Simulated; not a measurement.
## LiCl (Fm-3m): phonons and vibrational spectra

The cell of LiCl (Fm-3m) is at rest. What are its phonons? After the zone centre comes a 4×4×4 q mesh on a 8×8×8 k mesh.

Calculated with an electronic-structure code; DFT PBE, scalar-relativistic, plane waves, PAW.

The database entry behind the starting cell differs from later determinations by our own check (0.1 to 0.3 % short, probably kX units), so it need not match the best structure at ambient conditions.

### Step 1. The structure

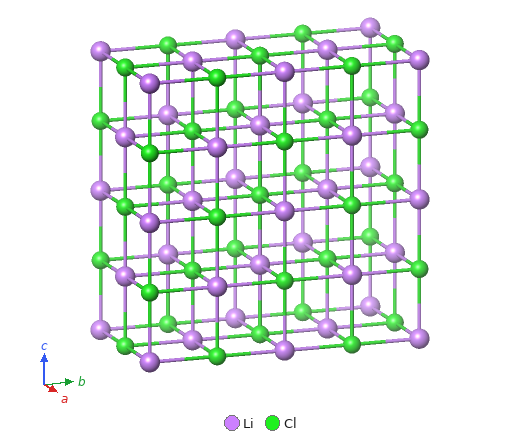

The starting structure, seen slightly off an axis (lithium purple, chlorine green). 1×2×2 cells are drawn. This picture shows the conventional cell, with its axes. Some periodic images of atoms are drawn too.

### Step 2. Linear response at the zone centre

The cell comes from relaxations at this level that are not shown. The zone centre comes first: it holds the modes that light can see, as far as symmetry allows. The response to a homogeneous field gives the Born charges and the dielectric tensor.

The input, input.yaml:

```yaml
crystal:
  lattice:
    - [0.0, 2.5751358477, 2.5751358477]
    - [2.5751358477, 0.0, 2.5751358477]
    - [2.5751358477, 2.5751358477, 0.0]
  atoms:
    - { symbol: Li, position: [0.0, 0.0, 0.0] }
    - { symbol: Cl, position: [0.5, 0.5, 0.5] }
kpoints:
  mp_grid: { grid: [8, 8, 8] }
hamiltonian:
  xc: pbe
scf:
  occupations: { method: fixed }
output:
  eigenvalues: true
phonons:
  method: dfpt
  dielectric: true
  rigid_motions: translations
```

Started as:

```bash
> dft run input.yaml --threads 4 --pin off --max-ram 7168MiB --backend cpu --events-out ev --progress --plain --runs-dir out
```

Numbers of over 12 decimals in the logs are rounded to 6 here.

The log of the run:

```text
Engine: dft, aarch64-unknown-linux-gnu
Pseudopotentials: kind: paw
Pseudopotential: Li, paw, valence charge 3, recommended cutoff 420 eV (normal), Li.paw
Pseudopotential: Cl, paw, valence charge 7, recommended cutoff 420 eV (normal), Cl.paw
Functional definition: PBE
  parameter kappa = 0.804
  parameter beta = 0.066725
  exchange = pbe_x(kappa = kappa, mu = beta*pi^2/3)
  correlation = pbe_c(beta = beta)
Crystal: 2 atoms, lattice volume = 34.153 Å³
Basis set: ecut = 420 eV, 645 PW (Γ), exchange–correlation on 50×50×50 points (8 copies of the dense FFT grid, shifted against one another)
Bands: 9, of which v1, the nominal top of the filled ones, is band 5 counted from 1 (4 counted from 0)
Symmetry: 48 space group operations
k-points: 59 of 512 (irreducible under 8 space group operations, time reversal used)
Non-local potential: Li, projectors of the file, l = 0: 3, l = 1: 2, l = 2: 1
Non-local potential: Cl, projectors of the file, l = 0: 2, l = 1: 2, l = 2: 2
PAW form: soft (Blöchl's): semilocal exchange-correlation on the pseudo side does not see the compensation charge
PAW one-centre angular grid: Li, 110 points (default); XC on 64 Gauss nodes
PAW one-centre angular grid: Cl, 110 points (default); XC on 64 Gauss nodes
Initial density: superposition of atomic densities (neutral atoms: chi_scale 0, normalization atom), corrected by the library's trained network
Initial wavefunctions: pseudopotential atomic-orbital guess
Functional: x = pbe(κ = 0.804, μ = 0.219515), c = pbe(β = 0.066725)
SCF iter   1: F=—  HF=-1287.833988 eV  |F-HF|=—  |Δ(HF+E_count)|=         —  Δρ=2.05e-4  dr2=1.23e-5  ethr=1.77e-3  ⟨swp⟩=5.3  Hψ=3332  notcnv=0  defer=86
preconditioner: auto → none  [insulator: Δε(μ)=6.263 eV  Ē_g=14.061 eV  n_scr=8 (ndim 8)  ℏωp=18.0 eV  f_vac=0.000  ε∞_Penn≈2.6]
SCF iter   2: F=—  HF=-1287.833913 eV  |F-HF|=—  |Δ(HF+E_count)|=   7.56e-5  Δρ=1.78e-4  dr2=1.55e-5  ethr=1.23e-7  ⟨swp⟩=2.5  Hψ=1456  notcnv=0  defer=109
SCF iter   3: F=—  HF=-1287.833895 eV  |F-HF|=—  |Δ(HF+E_count)|=   1.75e-5  Δρ=6.60e-5  dr2=9.17e-7  ethr=1.23e-7  ⟨swp⟩=2.0  Hψ=764  notcnv=0  defer=29
SCF iter   4: F=—  HF=-1287.833897 eV  |F-HF|=—  |Δ(HF+E_count)|=   1.46e-6  Δρ=3.24e-5  dr2=3.66e-7  ethr=9.17e-9  ⟨swp⟩=2.4  Hψ=739  notcnv=0  defer=1
SCF iter   5: F=—  HF=-1287.833896 eV  |F-HF|=—  |Δ(HF+E_count)|=   2.14e-7  Δρ=1.54e-5  dr2=1.11e-7  ethr=3.66e-9  ⟨swp⟩=1.8  Hψ=644  notcnv=0  defer=1
SCF iter   6: F=—  HF=-1287.833896 eV  |F-HF|=—  |Δ(HF+E_count)|=   4.36e-8  Δρ=3.53e-6  dr2=6.35e-9  ethr=1.11e-9  ⟨swp⟩=2.3  Hψ=754  notcnv=0  defer=1
SCF iter   7: F=—  HF=-1287.833896 eV  |F-HF|=—  |Δ(HF+E_count)|=   2.15e-9  Δρ=8.22e-7  dr2=3.56e-10  ethr=6.35e-11  ⟨swp⟩=2.3  Hψ=775  notcnv=0  defer=1
SCF iter   8: F=-1287.833896 eV  HF=-1287.833896 eV  |F-HF|=1.00e-11  |Δ(HF+E_count)|=  1.13e-10  Δρ=1.67e-7  dr2=1.46e-11  ethr=1.00e-12  ⟨swp⟩=7.7  Hψ=2903  notcnv=0
SCF 1 converged in 8 iterations: F = -1287.833896 eV  dr2 = 1.46e-11
  greatest PAW one-centre occupation: 1.000 electrons in one spin orbital (limit 2), on the Li atom at site 0 (counted from 0), in its partial waves of l = 0
DFPT response loops at Γ: preconditioner auto → none (the input reference at scf.mixing.eps_inf says where Resta's filter doesn't serve); β = 0.50; Broyden in place of MSR1
SCF converged after 8 iterations
Free energy (F): -1287.833896 eV
Harris-Foulkes:  -1287.833896 eV  (|F-HF|=1.00e-11)
Internal energy: -1287.833896 eV  (E = F + TS)
E sigma→0 (E₀):  -1287.833896 eV
Fermi energy:    1.601194 eV
--- Per-component energies (eV) ---
  E_band       = -104.124230
  E_kinetic    = 183.612809
  E_local      = -327.467665  (includes V_loc(G=0)·N_el)
  E_nonlocal   = -4.753196
  E_hartree    = 95.540451
  E_xc         = -118.617340
  E_vxc        = -136.855511  (∫ρ·V_xc dr)
  E_paw        = -680.420899  (= ΣΔE_a)
  E_vpaw       = -9.741614  (= ΣTr[D̂ρ^β])
  E_aug_tail   = 0.000097  (compensation charges beyond the density's cutoff)
  E_ewald      = -435.728154
  E_smearing   = -0.000000  (= −TS)
  E_closure    = 0.000000  (closes the sum)
  Σ components = -1287.833896   (vs F -1287.833896, Δ=0.00e0)
--- Band table (eV; the first three rows and the last of 59) ---
  k-point 0: bands = ["-41.9251", "-11.7541", "1.6012", "1.6012", "1.6012", "7.8606", "13.3838", "13.3838", "13.3838"]
  k-point 1: bands = ["-41.9247", "-11.6805", "1.0835", "1.5611", "1.5611", "8.3221", "12.6440", "13.3007", "13.3007"]
  k-point 2: bands = ["-41.9238", "-11.4933", "0.0472", "1.4693", "1.4693", "8.7685", "12.1968", "12.1968", "12.4757"]
  k-point 58: bands = ["-41.9217", "-10.9730", "-0.4744", "-0.4744", "0.5610", "11.0385", "11.6713", "11.9493", "11.9493"]
--- Phonons (Γ-DFPT): 2 representative perturbations + reference, on 59 of 512 k-points (Σ response iterations 8) ---
  k mesh reduced under 8 symmetry operations, with k and −k counted as one. Each operation leaves every solved perturbation unchanged. A smaller set is not considered because the run solves the response to a homogeneous field
  ASR residual: 1.284e-4 → 0.000e0 eV/Å²; symmetrization residual: 4.654e-7 eV/Å²
  ASR residual per site (eV/Å²): 1.17e-4 1.28e-4
  Γ frequencies (cm⁻¹): 0.00 0.00 0.00 166.97 166.97 166.97
  ε∞ (high-frequency dielectric tensor):
        2.944297     0.000000     0.000000
       -0.000000     2.944297    -0.000000
        0.000000     0.000000     2.944297
  ε⁰ (static dielectric tensor: ions relaxed, cell fixed):
       15.499346     0.000000    -0.000000
        0.000000    15.499346     0.000000
       -0.000000     0.000000    15.499346
  ε⁰ − ε∞ (ionic part):
       12.555049     0.000000    -0.000000
        0.000000    12.555049     0.000000
       -0.000000     0.000000    12.555049
  softest optical mode at Γ: 166.97 cm⁻¹; the repairs (sum rule, projections) moved no ω² at Γ by more than (2.17 cm⁻¹)²
  Born effective charges Z* (e; rows j = field, columns β = displacement):
    site 0:
         1.18745    0.00000   -0.00000
        -0.00000    1.18745    0.00000
         0.00000    0.00000    1.18745
    site 1:
        -1.18745   -0.00000    0.00000
         0.00000   -1.18745   -0.00000
         0.00000   -0.00000   -1.18745
  Z* charge neutrality: 1.393e-5 e pre-enforcement
  k-mesh period / interband length: 29.1 Å / 1.26 Å = 23.12 at k = (0.0000, 0.0000, -0.5000), direct gap 6.982 eV — 14 or more, which is no proof of convergence
  optical modes at Γ without the LO–TO term, one row a degenerate level:
      ω (cm⁻¹)  modes    IR ((D/Å)²/amu)
        166.97      3            16.8153
  optical modes at Γ + LO–TO along q̂ = [1.0000, 0.0000, 0.0000]:
      ω (cm⁻¹)  modes    IR ((D/Å)²/amu)
        166.97      2            11.2102
        383.10      1             5.6051
  optical modes at Γ + LO–TO along q̂ = [0.0000, 1.0000, 0.0000]:
      ω (cm⁻¹)  modes    IR ((D/Å)²/amu)
        166.97      2            11.2102
        383.10      1             5.6051
  optical modes at Γ + LO–TO along q̂ = [0.0000, 0.0000, 1.0000]:
      ω (cm⁻¹)  modes    IR ((D/Å)²/amu)
        166.97      2            11.2102
        383.10      1             5.6051
```

Wall time 1.9 s (4 threads of Arm Neoverse V2, shared host); peak memory 0.35 GiB.

Numbers from this step:

```
gap on the k-mesh                                       : 6.259 eV
volume per atom                                         : 17.08 Å³
sum-rule residual before enforcement                    : 1.28e-4 eV/Å²
miss of the charge sum rule                             : 1.39e-5 e
point group                                             : m-3m
highest optical mode at the zone centre (no LO-TO term) : 167.0 cm⁻¹
lowest optical zone-centre mode                         : 167.0 cm⁻¹
mean high-frequency dielectric constant                 : 2.944
largest Born charge (third of the trace)                : 1.188 e
mean static dielectric constant                         : 15.50
top of the zone-centre spectrum with the field          : 383.1 cm⁻¹
```

Without the LO-TO term. Patterns of degenerate modes are one choice out of their space. The modes at Γ (shares of kinetic energy by element, %):

```tsv
mode	frequency (cm⁻¹)	symmetry	Li %	Cl %
1	0.0	acoustic	16	84
2	0.0	acoustic	16	84
3	0.0	acoustic	16	84
4	167.0	T1u	84	16
5	167.0	T1u	84	16
6	167.0	T1u	84	16
```

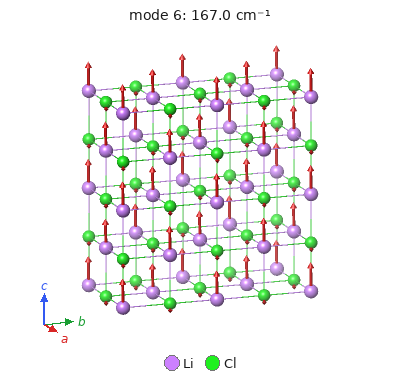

Displacement patterns of mode 6 at Γ; arrows are exaggerated. 1×2×2 conventional cells are drawn. Some periodic images of atoms are drawn too.

Optical modes at the zone centre, without and with the macroscopic field of the longitudinal modes; each column is sorted by frequency, so a row need not hold one and the same mode. Modes with and without the field, by row:

```tsv
rank among optical modes	no field (cm⁻¹)	q along (1, 0, 0) (cm⁻¹)
1	167	167
2	167	167
3	167	383.1
```

Born charge (rows field, columns displacement) (e), principal values of the symmetric part by kind of site:

```tsv
atom	atoms with these values	low	middle	high	mean
Li1	1	1.19	1.19	1.19	1.19
Cl2	1	-1.19	-1.19	-1.19	-1.19
```

In full for Cl2:

```
-1.19  0.00  0.00
 0.00 -1.19  0.00
 0.00  0.00 -1.19
```

High-frequency dielectric tensor:

```
2.94 0.00 0.00
0.00 2.94 0.00
0.00 0.00 2.94
```

Static dielectric tensor (ions relaxed, fixed cell):

```
15.50  0.00  0.00
 0.00 15.50  0.00
 0.00  0.00 15.50
```

Transverse modes. Infrared lines, with heights relative to the strongest:

```tsv
position (cm⁻¹)	label	relative intensity
167	T1u	100
```

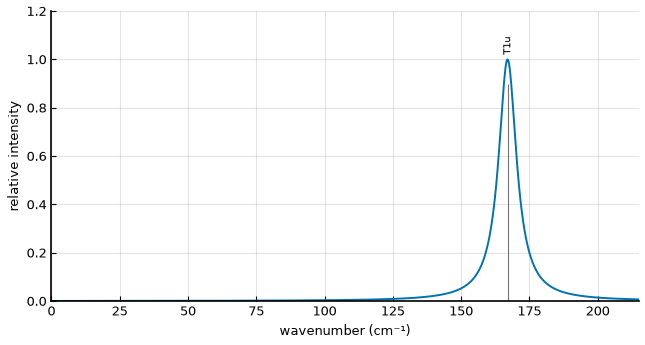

The infrared spectrum, broadened with Lorentzians of width 8 cm⁻¹; bars mark the lines.

Before it was imposed, the acoustic sum rule was missed by 1.3e-4 eV/Å² and the charge sum rule by 1.4e-5 e. Small misses are needed for a sound result but don't prove that mesh and cutoff are converged. The lowest optical mode is real, 167 cm⁻¹.

### Step 3. Response at finite wavevector

Stability and thermal properties need the whole zone. Linear response on a 4×4×4 q mesh gives force constants as far as a supercell of that size would, and the tensors from the zone-centre run are typed in so that the long-range dipole term is interpolated apart.

input.yaml, the sections that differ from step 2:

```yaml
phonons:
  method: dfpt
  qmesh: [4, 4, 4]
  temperatures: { t_max: 1000, t_step: 50 }
  qpath:
    path:
      - [[0.0, 0.0, 0.0], [0.5, 0.0, 0.5], [0.625, 0.25, 0.625]]
      - [[0.375, 0.375, 0.75], [0.0, 0.0, 0.0], [0.5, 0.5, 0.5], [0.5, 0.25, 0.75], [0.5, 0.0, 0.5]]
    npoints: 10
  non_analytic_term:
    high_frequency_dielectric_tensor: [[2.9443, 0.0, 0.0], [0.0, 2.9443, 0.0], [0.0, 0.0, 2.9443]]
    born_effective_charges:
      - { species: Li, tensor: [[1.1875, 0.0, 0.0], [0.0, 1.1875, 0.0], [0.0, 0.0, 1.1875]] }
      - { species: Cl, tensor: [[-1.1875, 0.0, 0.0], [0.0, -1.1875, 0.0], [0.0, 0.0, -1.1875]] }
    source: "zone-centre run at this cell"
# crystal, kpoints, hamiltonian, scf, output: as in step 2
```

The log of the run:

```text
[...]
Crystal: 2 atoms, lattice volume = 34.153 Å³
Basis set: ecut = 420 eV, 645 PW (Γ), exchange–correlation on 50×50×50 points (8 copies of the dense FFT grid, shifted against one another)
Bands: 9, of which v1, the nominal top of the filled ones, is band 5 counted from 1 (4 counted from 0)
Symmetry: 48 space group operations
k-points: 29 of 512
[...]
SCF iter   1: F=—  HF=-1287.833970 eV  |F-HF|=—  |Δ(HF+E_count)|=         —  Δρ=2.22e-4  dr2=1.82e-5  ethr=1.77e-3  ⟨swp⟩=5.2  Hψ=1630  notcnv=0  defer=42
[...]
SCF iter   6: F=-1287.833896 eV  HF=-1287.833896 eV  |F-HF|=1.82e-12  |Δ(HF+E_count)|=  1.85e-10  Δρ=6.96e-8  dr2=9.09e-13  ethr=1.00e-12  ⟨swp⟩=7.9  Hψ=1455  notcnv=0
SCF 1 converged in 6 iterations: F = -1287.833896 eV  dr2 = 9.09e-13
[...]
NSCF: frozen V_eff on 29 k-points
[...]
DFPT response loops at q = (0, 0, 0) (fractional): preconditioner auto → none (the input reference at scf.mixing.eps_inf says where Resta's filter doesn't serve); β = 0.50; Broyden in place of MSR1
[...]
SCF converged after 6 iterations
Free energy (F): -1287.833896 eV
[...]
Internal energy: -1287.833896 eV  (E = F + TS)
E sigma→0 (E₀):  -1287.833896 eV
Fermi energy:    1.601200 eV
[...]
--- Band table (eV; the first three rows and the last of 29) ---
[...]
--- Phonons (Γ-DFPT): 2 representative perturbations + reference (Σ response iterations 8) ---
  ASR residual: 1.152e-4 → 0.000e0 eV/Å²; symmetrization residual: 4.610e-7 eV/Å²
  ASR residual per site (eV/Å²): 1.15e-4 9.75e-5
  Γ frequencies (cm⁻¹): 0.00 0.00 0.00 166.97 166.97 166.97
--- Phonons (arbitrary-q DFPT): 8 irreducible q on the 4×4×4 mesh ---
  q = [0.0000, 0.0000, 0.0000] (star 1, of the zone-centre solve; hermiticity 1.55e-6, symmetrization 5.81e-13): -0.00 -0.00 0.00 166.97 166.97 166.97
  q = [0.0000, 0.0000, 0.2500] (star 8, 2 solved perturbations on 288 of 512 k-point pairs; hermiticity 1.71e-7, symmetrization 3.19e-13): 73.93 73.93 142.18 175.92 175.92 385.09
[...]
q = [0.0000, 0.2500, 0.2500] (star 6, 4 solved perturbations in 528 linear systems a pass and spin channel, the states on 164 of 512 k-point pairs; hermiticity 4.05e-8, symmetrization 9.44e-14): 95.25 95.25 141.46 175.72 175.72 310.95
[...]
sum rule: each row above includes the acoustic sum rule's correction from the zone centre's row sums; it moved no ω² by more than (2.12 cm⁻¹)²
  mesh force constants: q→R imaginary residual 9.28e-19; ASR residual 1.152e-4 → 0.000e0 eV/Å²; symmetrization residual 6.661e-16 eV/Å²
  interpolated dispersion: 63 rows × 6 modes
  density of states and harmonic sums: on the 24×24×24 q-mesh, interpolated from the force constants of a 4×4×4 supercell (with the dipole–dipole term of supplied tensors)
  largest difference from the sums on the solved wave vectors: F 1.04e-2 eV, S 1.45e-5 and C_V 3.99e-6 eV/K
  zero-point energy: 0.067173 eV/cell   skipped modes (ω ≤ 0): 3   left out of the sums: 3.62e-5 of the cell's modes: C_V's classical limit lies that fraction below 3 k_B per atom; for a crystal, a wire or a layer, F and S can be off by more, and a phonons.interpolated_qmesh denser along its periods is the remedy for the sampling
```

Wall time 26 s (4 threads); peak memory 0.64 GiB; 99 s of CPU time.

This step gave:

```
sum-rule residual before enforcement                    : 1.15e-4 eV/Å²
lowest frequency on the path                            : 0 cm⁻¹
highest frequency on the path or at a solved wavevector : 387.5 cm⁻¹
mean frequency                                          : 180.6 cm⁻¹
Debye temperature (second moment)                       : 360 K
logarithmic mean frequency                              : 168 cm⁻¹
lowest mode on the q mesh (acoustic modes at Γ apart)   : 73.93 cm⁻¹
zero-point energy per atom                              : 33.59 meV
heat capacity at 300 K                                  : 23.27 J/(mol atoms K)
vibrational entropy at 300 K                            : 31.19 J/(mol atoms K)
```

Frequencies (cm⁻¹) solved at each irreducible wavevector; negative means imaginary. Frequencies by wavevector, by row:

```tsv
q in reciprocal lattice units	star	mode 1	mode 2	mode 3	mode 4	mode 5	mode 6
0 0 0	1	0	0	0	167	167	167
0 0 0.25	8	73.9	73.9	142.2	175.9	175.9	385.1
0 0 -0.5	4	102.6	102.6	185.2	185.2	201.5	387.5
0 0.25 0.25	6	95.2	95.2	141.5	175.7	175.7	310.9
0 0.25 -0.5	24	118.8	141.7	180.9	181	195	289.6
0 0.25 -0.25	12	101.9	140.2	174.1	182.5	188.8	330.3
0 -0.5 -0.5	3	127.1	127.1	180.6	180.6	190.5	209.5
0.25 -0.5 -0.25	6	144.2	166.8	166.8	197.2	197.2	235.9
```

Interpolated from a 4×4×4 q mesh, with the LO-TO term (at Γ the limit along the path; where Γ stands inside the path, tables give the limit on arrival). The phonon branches at the labelled points (cm⁻¹):

```tsv
point	branch 1	branch 2	branch 3	branch 4	branch 5	branch 6
Γ	0	0	0	167	167	383
X	127	127	181	181	190	210
U	125	164	179	186	203	245
jump to K	125	164	179	186	203	245
Γ	0	0	0	167	167	383
L	103	103	185	185	202	388
W	144	167	167	197	197	236
X	127	127	181	181	190	210
```

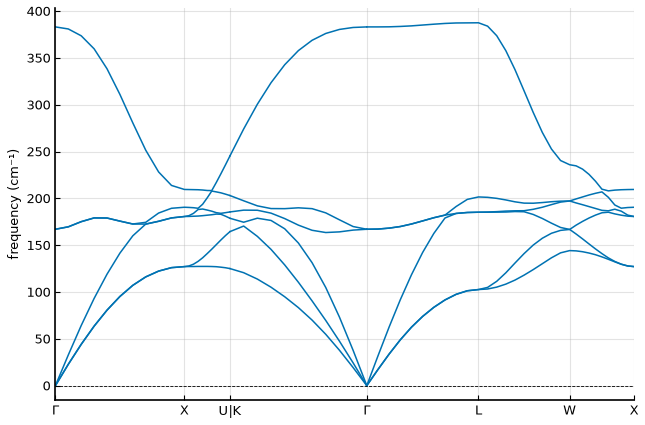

Phonon branches along the path.

The phonon density of states has structure finer than the step of the table below, so its rows give means over 25 cm⁻¹, whole bins alone (the curve runs from 2.5 to 388 cm⁻¹). Peaks (cm⁻¹: height): 127.5: 0.0399, 182.5: 0.142.

Tetrahedra on a 24×24×24 mesh, mean over bins of 5 cm-1. Interpolated from a 4×4×4 q mesh. The phonon density of states by wavenumber; means over each step:

```tsv
wavenumber (cm⁻¹)	phonon density of states (1/cm⁻¹/cell)
25	5.4e-4
50	0.00250
75	0.00752
100	0.0229
125	0.0339
150	0.0194
175	0.0783
200	0.0355
225	0.00320
250	0.00493
275	0.00535
300	0.00573
325	0.00618
350	0.00685
375	0.00720
```

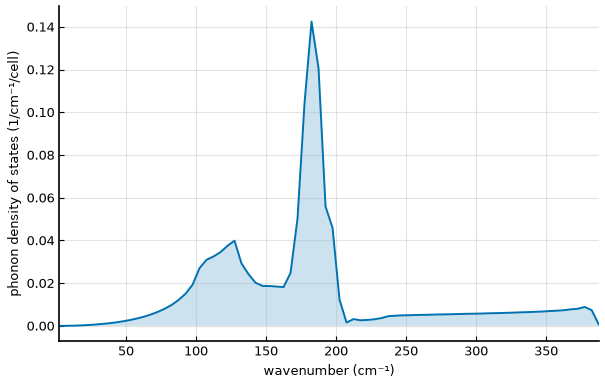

Phonon density of states against wavenumber.

The partial phonon density of states has structure finer than the step of the table below, so its rows give means over 25 cm⁻¹, whole bins alone (the curve runs from -10 to 409 cm⁻¹). Peaks (cm⁻¹: height): Cl 124.4: 0.0367, 179.8: 0.0448; Li 185.0: 0.106.

Phonopy on the run's constants, 19x19x19 mesh, Gaussian sigma 3.0 cm-1. Interpolated from a 4×4×4 q mesh. The partial phonon density of states by wavenumber; means over each step; values in 1/cm⁻¹/cell:

```tsv
wavenumber (cm⁻¹)	Cl	Li
25	5.3e-4	9.5e-5
50	0.00213	3.2e-4
75	0.00686	7.6e-4
100	0.0216	0.00125
125	0.0318	0.00176
150	0.0183	0.00122
175	0.0285	0.0495
200	0.00829	0.0276
225	9.8e-5	0.00313
250	1.4e-4	0.00463
275	1.8e-4	0.00532
300	2.2e-4	0.00555
325	2.9e-4	0.00581
350	4.1e-4	0.00624
375	5.6e-4	0.00660
```

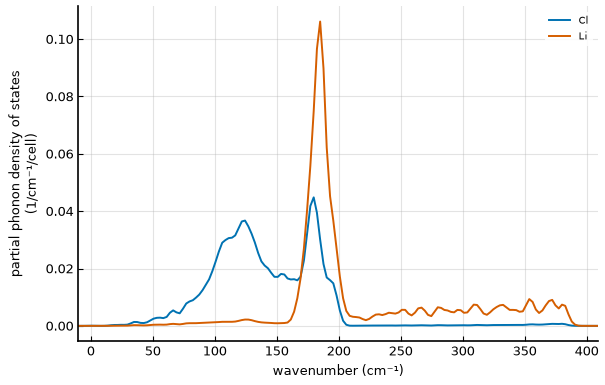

Partial phonon density of states, plotted against wavenumber.

Second derivatives of the energy by pair, one row for each kind of neighbour of each atom listed. Each entry sums the pair over the periodic images of the supercell that the q mesh stands for, and in a polar crystal it holds the long-range dipole part too. Force constants by pair, by row:

```tsv
atom	neighbour	distance (Å)	third of the trace (eV/Å²)	along the pair's line (eV/Å²)
Li1	itself	0	1.351	–
Li1	Cl	2.575	-0.1998	-0.1688
Li1	Li	3.642	0.0204	-0.2546
Li1	Cl	4.46	-0.0113	0.1084
Li1	Li	5.15	-0.0844	-0.238
Li1	Cl	5.758	0.0154	0.0918
Li1	Li	6.308	-0.007	-0.0555
Li1	Li	7.284	0.0021	-0.0649
Cl2	itself	0	2.801	–
Cl2	Li	2.575	-0.1998	-0.1688
Cl2	Cl	3.642	-0.1328	-0.6122
Cl2	Li	4.46	-0.0113	0.1084
Cl2	Cl	5.15	-0.0073	-0.0864
Cl2	Li	5.758	0.0154	0.0918
Cl2	Cl	6.308	-0.01	-0.0562
Cl2	Cl	7.284	-0.0298	-0.1119
```

Harmonic thermodynamic functions per atom, from the density of states. Interpolated from a 4×4×4 q mesh. Thermodynamic functions, by row:

```tsv
T (K)	F_vib (meV/atom)	S (J/mol-atom/K)	C_V (J/mol-atom/K)
0	33.59	0	0
50	33.32	2.095	5.646
100	30.46	9.191	14.94
200	13.87	22.09	21.47
300	-13.99	31.19	23.27
400	-50	38	23.97
500	-92.27	43.39	24.31
600	-139.6	47.84	24.5
700	-191.2	51.63	24.62
800	-246.5	54.92	24.69
900	-304.9	57.83	24.75
1000	-366.2	60.44	24.78
```

Harmonic mean-square displacement, third of the trace. Interpolated from a 4×4×4 q mesh. Mean square displacements, by row:

```tsv
T (K)	Li1 U_eq (Å²)	Cl2 U_eq (Å²)
0	0.01206	0.00377
100	0.01449	0.00593
300	0.0303	0.01496
600	0.05776	0.02936
```

Symmetry leaves 8 wavevectors to solve. The lowest mode among them, the acoustic zeros apart, lies at q = (0, 0, 0.25) and is real, 73.9 cm⁻¹.

[end of part 1 of 2]

[Logs are printed without paths, hosts, clocks, repeated set-up lines and the standing remarks that a program may print on its own settings, such as how far it seeks lower states.]

[Hosts, paths, dates, database ids (printed as entryN), source tags and the programs' standing remarks are cut or masked in the printed files.]
